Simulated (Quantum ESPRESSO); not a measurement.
# Monolayer T-CdBr2: surface electronic structure, part 2 of 3

Aim: the bands that angle-resolved photoemission would see on monolayer T-CdBr2, and the vacuum level. Spin–orbit coupling is left out of the bands unless a step names it.

Quantum ESPRESSO 7.5; DFT, PBEsol, plane waves, ultrasoft GBRV pseudopotentials, scalar-relativistic.

So far, gap on the k-mesh (eV): step 2 (relaxation) 3.32.

### Step 3. Self-consistent run

The self-consistent run comes first.

scf.in

```
&control
  calculation = 'scf'
  prefix = 'pes'
  outdir = './tmp'
  pseudo_dir = './pp'
  tprnfor = .true.
/
&system
  ibrav = 0
  nat = 3
  ntyp = 2
  ecutwfc = 40.0
  ecutrho = 200.0
  occupations = 'smearing'
  nbnd = 21
  smearing = 'fd'
  degauss = 0.00147
/
&electrons
  conv_thr = 1.8e-08
  mixing_beta = 0.3
  electron_maxstep = 120
  mixing_mode = 'local-TF'
/
ATOMIC_SPECIES
Br 79.9040 br_pbesol_v1.4.uspp.F.UPF
Cd 112.4140 cd_pbesol_v1.uspp.F.UPF
CELL_PARAMETERS angstrom
 3.949999880 0.000000000 0.000000000
 -1.974999940 3.420798650 0.000000000
 0.000000000 0.000000000 18.111665850
ATOMIC_POSITIONS crystal
Br 0.333333330 0.666666670 0.586072640
Cd 0.666666670 0.333333330 0.500000000
Br 0.000000000 0.000000000 0.413927360
K_POINTS automatic
12 12 1 0 0 0
```

Command:

```bash
OMP_NUM_THREADS=1 mpirun -n 4 pw.x -nk 4 -in scf.in > scf.out
```

Log:

```text
[banner, memory and clock lines left out]
Program PWSCF v.7.5 starts

          URL

     Message from routine setup:
     using ibrav=0 with symmetry is DISCOURAGED, use correct ibrav instead

     G-vector sticks info

     bravais-lattice index     =            0
     lattice parameter (alat)  =       7.4644  a.u.
     unit-cell volume          =    1651.5039 (a.u.)^3
     number of atoms/cell      =            3
     number of atomic types    =            2
     number of electrons       =        26.00
     number of Kohn-Sham states=           21
     kinetic-energy cutoff     =      40.0000  Ry
     charge density cutoff     =     200.0000  Ry
     scf convergence threshold =      1.8E-08
     mixing beta               =       0.3000
     number of iterations used =            8  local-TF  mixing
     Exchange-correlation= SLA  PW   PSX  PSC
                           (   1   4  10   8   0   0   0)

     celldm(1)=   7.464418  celldm(2)=   0.000000  celldm(3)=   0.000000
     celldm(4)=   0.000000  celldm(5)=   0.000000  celldm(6)=   0.000000

     crystal axes: (cart. coord. in units of alat)
               a(1) = (   1.000000   0.000000   0.000000 )
               a(2) = (  -0.500000   0.866025   0.000000 )
               a(3) = (   0.000000   0.000000   4.585232 )

     reciprocal axes: (cart. coord. in units 2 pi/alat)
               b(1) = (  1.000000  0.577351 -0.000000 )
               b(2) = (  0.000000  1.154701  0.000000 )
               b(3) = (  0.000000 -0.000000  0.218091 )

     PseudoPot. # 1 for Br read from file:
     ./pp/br_pbesol_v1.4.uspp.F.UPF
     Pseudo is Ultrasoft + core correction, Zval =  7.0
     Generated by new atomic code, or converted to UPF format
     Using radial grid of  879 points,  6 beta functions with:
                l(1) =   0
                l(2) =   0
                l(3) =   1
                l(4) =   1
                l(5) =   2
                l(6) =   2
     Q(r) pseudized with  8 coefficients,  rinner =    1.200   1.200   1.200
                                                       1.200   1.200

     PseudoPot. # 2 for Cd read from file:
     ./pp/cd_pbesol_v1.uspp.F.UPF
     Pseudo is Ultrasoft + core correction, Zval = 12.0
     Generated by new atomic code, or converted to UPF format
     Using radial grid of  889 points,  6 beta functions with:
                l(1) =   0
                l(2) =   0
                l(3) =   1
                l(4) =   1
                l(5) =   2
                l(6) =   2
     Q(r) pseudized with  6 coefficients,  rinner =    1.000   1.000   1.000
                                                       1.000   1.000

     atomic species   valence    mass     pseudopotential
     Br                7.00    79.90400     Br( 1.00)
     Cd               12.00   112.41400     Cd( 1.00)

     12 Sym. Ops., with inversion, found ( 6 have fractional translation)

   Cartesian axes

     site n.     atom                  positions (alat units)
         1        Br     tau(   1) = (  -0.0000000   0.5773500   2.6872790  )
         2        Cd     tau(   2) = (   0.5000000   0.2886750   2.2926160  )
         3        Br     tau(   3) = (   0.0000000   0.0000000   1.8979530  )

     number of k points=    19  Fermi-Dirac smearing, width (Ry)=  0.0015
                       cart. coord. in units 2pi/alat
        k(    1) = (   0.0000000   0.0000000   0.0000000), wk =   0.0138889
        k(    2) = (   0.0000000   0.0962251   0.0000000), wk =   0.0833333
        k(    3) = (   0.0000000   0.1924502   0.0000000), wk =   0.0833333
        k(    4) = (   0.0000000   0.2886753   0.0000000), wk =   0.0833333
        k(    5) = (   0.0000000   0.3849004   0.0000000), wk =   0.0833333
        k(    6) = (   0.0000000   0.4811254   0.0000000), wk =   0.0833333
        k(    7) = (   0.0000000  -0.5773505   0.0000000), wk =   0.0416667
        k(    8) = (   0.0833333   0.1443376   0.0000000), wk =   0.0833333
        k(    9) = (   0.0833333   0.2405627   0.0000000), wk =   0.1666667
        k(   10) = (   0.0833333   0.3367878   0.0000000), wk =   0.1666667
        k(   11) = (   0.0833333   0.4330129   0.0000000), wk =   0.1666667
        k(   12) = (   0.0833333   0.5292380   0.0000000), wk =   0.1666667
        k(   13) = (   0.1666667   0.2886753   0.0000000), wk =   0.0833333
        k(   14) = (   0.1666667   0.3849004   0.0000000), wk =   0.1666667
        k(   15) = (   0.1666667   0.4811254   0.0000000), wk =   0.1666667
        k(   16) = (   0.1666667   0.5773505   0.0000000), wk =   0.0833333
        k(   17) = (   0.2500000   0.4330129   0.0000000), wk =   0.0833333
        k(   18) = (   0.2500000   0.5292380   0.0000000), wk =   0.1666667
        k(   19) = (   0.3333333   0.5773505   0.0000000), wk =   0.0277778

     Dense  grid:    78791 G-vectors     FFT dimensions: (  36,  36, 160)

     Smooth grid:    56333 G-vectors     FFT dimensions: (  36,  36, 144)

     Initial potential from superposition of free atoms

     starting charge      25.4999, renormalised to      26.0000

     negative rho (up, down):  2.134E-02 0.000E+00
     Starting wfcs are   17 randomized atomic wfcs +    4 random wfcs

     per-process dynamical memory:    65.0 Mb

     Self-consistent Calculation

     iteration #  1     ecut=    40.00 Ry     beta= 0.30
     Davidson diagonalization with overlap
     ethr =  1.00E-02,  avg # of iterations =  8.6

     Threshold (ethr) on eigenvalues was too large:
     Diagonalizing with lowered threshold

     Davidson diagonalization with overlap
     ethr =  9.16E-05,  avg # of iterations = 12.5

     negative rho (up, down):  2.085E-02 0.000E+00

     total energy              =    -195.69963841 Ry
     estimated scf accuracy    <       0.02757995 Ry

     iteration #  2     ecut=    40.00 Ry     beta= 0.30
     Davidson diagonalization with overlap
     ethr =  1.06E-04,  avg # of iterations =  1.1

     negative rho (up, down):  2.010E-02 0.000E+00

     total energy              =    -195.69146553 Ry
     estimated scf accuracy    <       0.01782987 Ry

     iteration #  3     ecut=    40.00 Ry     beta= 0.30
     Davidson diagonalization with overlap
     ethr =  6.86E-05,  avg # of iterations =  2.0

     negative rho (up, down):  2.081E-02 0.000E+00

     total energy              =    -195.69427536 Ry
     estimated scf accuracy    <       0.00045166 Ry

     iteration #  4     ecut=    40.00 Ry     beta= 0.30
     Davidson diagonalization with overlap
     ethr =  1.74E-06,  avg # of iterations = 14.4

     negative rho (up, down):  2.091E-02 0.000E+00

[...]
estimated scf accuracy    <       0.00008088 Ry

     iteration #  6     ecut=    40.00 Ry     beta= 0.30
     Davidson diagonalization with overlap
     ethr =  3.11E-07,  avg # of iterations =  2.3

     negative rho (up, down):  2.104E-02 0.000E+00

     total energy              =    -195.69464634 Ry
     estimated scf accuracy    <       0.00000815 Ry

     iteration #  7     ecut=    40.00 Ry     beta= 0.30
     Davidson diagonalization with overlap
     ethr =  3.13E-08,  avg # of iterations =  7.7

     negative rho (up, down):  2.107E-02 0.000E+00

     total energy              =    -195.69465900 Ry
     estimated scf accuracy    <       0.00000495 Ry

     iteration #  8     ecut=    40.00 Ry     beta= 0.30
     Davidson diagonalization with overlap
     ethr =  1.91E-08,  avg # of iterations =  2.4

     negative rho (up, down):  2.113E-02 0.000E+00

     total energy              =    -195.69466111 Ry
     estimated scf accuracy    <       0.00000172 Ry

     iteration #  9     ecut=    40.00 Ry     beta= 0.30
     Davidson diagonalization with overlap
     ethr =  6.63E-09,  avg # of iterations =  4.3

     negative rho (up, down):  2.112E-02 0.000E+00

     total energy              =    -195.69466156 Ry
     estimated scf accuracy    <       0.00000164 Ry

     iteration # 10     ecut=    40.00 Ry     beta= 0.30
     Davidson diagonalization with overlap
     ethr =  6.32E-09,  avg # of iterations =  1.2

     negative rho (up, down):  2.119E-02 0.000E+00

     total energy              =    -195.69466123 Ry
     estimated scf accuracy    <       0.00000143 Ry

     iteration # 11     ecut=    40.00 Ry     beta= 0.30
     Davidson diagonalization with overlap
     ethr =  5.51E-09,  avg # of iterations =  1.3

     negative rho (up, down):  2.122E-02 0.000E+00

     total energy              =    -195.69466111 Ry
     estimated scf accuracy    <       0.00000054 Ry

     iteration # 12     ecut=    40.00 Ry     beta= 0.30
     Davidson diagonalization with overlap
     ethr =  2.07E-09,  avg # of iterations =  4.4

     negative rho (up, down):  2.122E-02 0.000E+00

     total energy              =    -195.69466126 Ry
     estimated scf accuracy    <       0.00000010 Ry

     iteration # 13     ecut=    40.00 Ry     beta= 0.30
     Davidson diagonalization with overlap
     ethr =  3.97E-10,  avg # of iterations =  5.6

     negative rho (up, down):  2.122E-02 0.000E+00

     total energy              =    -195.69466133 Ry
     estimated scf accuracy    <       0.00000003 Ry

     iteration # 14     ecut=    40.00 Ry     beta= 0.30
     Davidson diagonalization with overlap
     ethr =  1.12E-10,  avg # of iterations =  4.7

     negative rho (up, down):  2.122E-02 0.000E+00

     End of self-consistent calculation

          k = 0.0000 0.0000 0.0000 (  7083 PWs)   bands (ev):

   -17.2446 -16.7719 -10.3508 -10.3508 -10.2009 -10.0194 -10.0194  -6.6245
    -4.2786  -3.9075  -3.9075  -3.4312  -3.4312  -0.1092   1.7912   3.2334
     3.4368   4.3546   4.6983   4.6983   5.4230

          k = 0.0000 0.0962 0.0000 (  7087 PWs)   bands (ev):

   -17.2154 -16.7650 -10.3399 -10.3366 -10.1863 -10.0250 -10.0199  -6.6322
    -4.2537  -4.1378  -3.9796  -3.6353  -3.4413   0.1235   2.0876   3.2885
     3.5091   4.1415   4.7238   4.8144   5.4649

          k = 0.0000 0.1925 0.0000 (  7109 PWs)   bands (ev):

   -17.1334 -16.7465 -10.3135 -10.2969 -10.1452 -10.0400 -10.0168  -6.6672
    -4.6902  -4.1903  -4.1695  -4.0528  -3.4690   0.5893   2.6391   3.3936
     3.7178   3.9615   4.9175   5.0831   5.5789

          k = 0.0000 0.2887 0.0000 (  7081 PWs)   bands (ev):

   -17.0159 -16.7224 -10.2881 -10.2467 -10.0817 -10.0575  -9.9992  -6.7568
    -5.2852  -4.5797  -4.4157  -3.9886  -3.5063   0.8369   2.6611   3.8867
     4.0405   4.3927   5.2008   5.3043   5.5982

          k = 0.0000 0.3849 0.0000 (  7073 PWs)   bands (ev):

   -16.8893 -16.7015 -10.2768 -10.2188 -10.0641  -9.9981  -9.9640  -6.8998
    -5.8277  -4.8419  -4.6504  -3.8688  -3.5425   0.6846   2.6324   4.3197
     4.4735   5.0530   5.2855   5.3513   5.5912

          k = 0.0000 0.4811 0.0000 (  7063 PWs)   bands (ev):

   -16.7836 -16.6951 -10.2764 -10.2240 -10.0571  -9.9278  -9.9151  -7.0316
    -6.2192  -4.9312  -4.8166  -3.7903  -3.5684   0.4432   2.6018   4.4521
     4.8152   5.3043   5.3088   5.7540   6.2106

          k = 0.0000-0.5774 0.0000 (  7034 PWs)   bands (ev):

   -16.7258 -16.7109 -10.2776 -10.2312 -10.0526  -9.9126  -9.8787  -7.0832
    -6.3640  -4.9452  -4.8765  -3.7650  -3.5777   0.3439   2.5778   4.5714
     4.6214   5.2756   6.1297   6.1539   6.3977

          k = 0.0833 0.1443 0.0000 (  7099 PWs)   bands (ev):

   -17.1598 -16.7523 -10.3221 -10.3080 -10.1595 -10.0343 -10.0194  -6.6533
    -4.4510  -4.3169  -4.1755  -3.7655  -3.5412   0.4721   2.5691   3.3285
     3.6496   3.9155   4.8547   4.9664   5.5971

          k = 0.0833 0.2406 0.0000 (  7082 PWs)   bands (ev):

[...]
3.9230   4.0790   5.0805   5.1104   5.8366

          k = 0.0833 0.3368 0.0000 (  7075 PWs)   bands (ev):

[...]
4.2813   4.6458   5.2295   5.3948   5.5455

          k = 0.0833 0.4330 0.0000 (  7064 PWs)   bands (ev):

[...]
4.7469   5.0771   5.2347   5.5984   5.9184

          k = 0.0833 0.5292 0.0000 (  7037 PWs)   bands (ev):

[...]
4.7882   5.0344   5.7865   6.2073   6.5942

          k = 0.1667 0.2887 0.0000 (  7055 PWs)   bands (ev):

[...]
4.3205   4.3951   5.1778   5.3242   5.6930

          k = 0.1667 0.3849 0.0000 (  7047 PWs)   bands (ev):

[...]
4.7505   4.9215   5.4354   5.5524   5.7434

          k = 0.1667 0.4811 0.0000 (  7034 PWs)   bands (ev):

[...]
5.0472   5.1193   5.6360   6.0503   6.3311

          k = 0.1667 0.5774 0.0000 (  7014 PWs)   bands (ev):

   -16.7019 -16.6997 -10.2333 -10.1732 -10.0477  -9.9511  -9.9214  -7.0384
    -6.1612  -5.3183  -5.0278  -3.8994  -3.7644   0.7500   3.2993   4.4236
     4.9766   5.1416   6.2181   6.2743   6.6728

          k = 0.2500 0.4330 0.0000 (  7034 PWs)   bands (ev):

   -16.7588 -16.6798 -10.2287 -10.1310 -10.0342 -10.0281  -9.9476  -6.9737
    -5.8569  -5.5280  -4.9032  -4.0888  -3.7183   0.9860   3.8289   3.8496
     5.1870   5.2948   5.9230   5.9737   6.0739

          k = 0.2500 0.5292 0.0000 (  7024 PWs)   bands (ev):

   -16.7022 -16.6790 -10.1934 -10.1292 -10.0378  -9.9956  -9.9559  -6.9998
    -5.9236  -5.6115  -5.1900  -4.0083  -3.7923   0.9665   3.7826   4.0828
     5.3963   5.6271   6.1058   6.2649   6.6434

          k = 0.3333 0.5774 0.0000 (  7008 PWs)   bands (ev):

   -16.6801 -16.6801 -10.1401 -10.1401 -10.0151 -10.0151  -9.9823  -6.9881
    -5.7430  -5.7430  -5.4383  -3.9111  -3.9111   1.0204   3.9850   3.9850
     5.7023   5.8957   6.3083   6.3083   6.4637

     the Fermi energy is    -2.2462 ev

!    total energy              =    -195.69466134 Ry
     estimated scf accuracy    <          7.9E-09 Ry
     smearing contrib. (-TS)   =       0.00000000 Ry
     internal energy E=F+TS    =    -195.69466134 Ry

     The total energy is F=E-TS. E is the sum of the following terms:
     one-electron contribution =    -611.45418119 Ry
     hartree contribution      =     315.69984235 Ry
     xc contribution           =     -78.42880320 Ry
     ewald contribution        =     178.48848069 Ry

     convergence has been achieved in  14 iterations

     negative rho (up, down):  2.122E-02 0.000E+00

     Forces acting on atoms (cartesian axes, Ry/au):

     atom    1 type  1   force =     0.00000000    0.00000000    0.00241006
     atom    2 type  2   force =     0.00000000    0.00000000    0.00000000
     atom    3 type  1   force =     0.00000000    0.00000000   -0.00241006

     Total force =     0.003408     Total SCF correction =     0.000220

     XML data file, charge density, pseudopotentials, collected wavefunctions

                                        0.00s GPU  (     463 calls)
```

Run time: 43 s. Hardware: 4 MPI ranks of Arm Neoverse V1, shared host.

Numbers from this step:

```yaml
free_energy: -2662.5615 eV
fermi_energy: -2.246 eV
```

### Step 4. Planar potential and vacuum level

pp.x writes the bare plus Hartree potential and average.x takes its planar mean, whose flat part in the vacuum is the vacuum level.

pp.in

```
&inputpp
  prefix = 'pes'
  outdir = './tmp'
  filplot = 'v.dat'
  plot_num = 11
/
```

average.in

```
1
v.dat
1.0
400
3
3.779
```

Command:

```bash
OMP_NUM_THREADS=1 pp.x -in pp.in > pp.out
OMP_NUM_THREADS=1 average.x < average.in > average.out
```

Log:

```text
[banner, memory and clock lines left out]
Program POST-PROC v.7.5 starts

          URL

     ./tmp/pes.save/

     IMPORTANT: XC functional enforced from input :
     Exchange-correlation= PBESOL
                           (   1   4  10   8   0   0   0)
     Any further DFT definition will be discarded
     Please, verify this is what you really want

     G-vector sticks info

     negative rho (up, down):  2.122E-02 0.000E+00

     Calling punch_plot, plot_num =  11
     Writing data to file  v.dat
     Message from routine chdens:
     namelist plot not found or invalid, exiting
```

It took 2.2 s on 1 MPI rank.

Numbers from this step:

```yaml
ionisation_potential_upper_face: 7.147 eV
upper_vacuum_level_less_the_lowest_empty_level_kohn_sham_affinity: 3.825 eV
ionisation_potential_lower_face: 7.147 eV
```

From the valence-band maximum. Planar mean, electrostatic potential against z:

| z (Å) | planar mean, electrostatic potential (eV) |
| --- | --- |
| 0 | 7.15 |
| 1 | 7.15 |
| 2 | 7.15 |
| 3 | 7.15 |
| 4 | 7.15 |
| 5 | 7.13 |
| 6 | 6.80 |
| 7 | 1.90 |
| 8 | -0.433 |
| 9 | -4.65 |
| 10 | -1.35 |
| 11 | 3.37 |
| 12 | 6.64 |
| 13 | 7.13 |
| 14 | 7.15 |
| 15 | 7.15 |
| 16 | 7.15 |
| 17 | 7.15 |
| 18 | 7.15 |

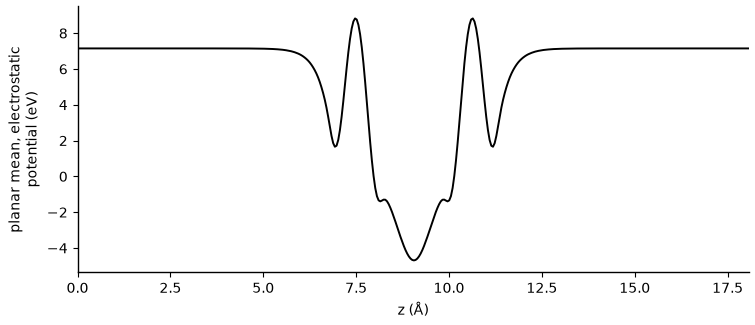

Planar mean, electrostatic potential against z.

(Continued in part 3 of 3.)

[Logs are printed without paths, hosts, clocks, repeated set-up lines and the standing remarks that a program may print on its own settings, such as how far it seeks lower states.]

[Hosts, paths, dates, database ids (printed as entryN), source tags and the programs' standing remarks are cut or masked in the printed files.]

[Maps of the electrostatic potential energy from the unnamed code leave out the sawtooth potential of an applied field or a dipole correction, so their vacuum need not be flat; work functions include it.]
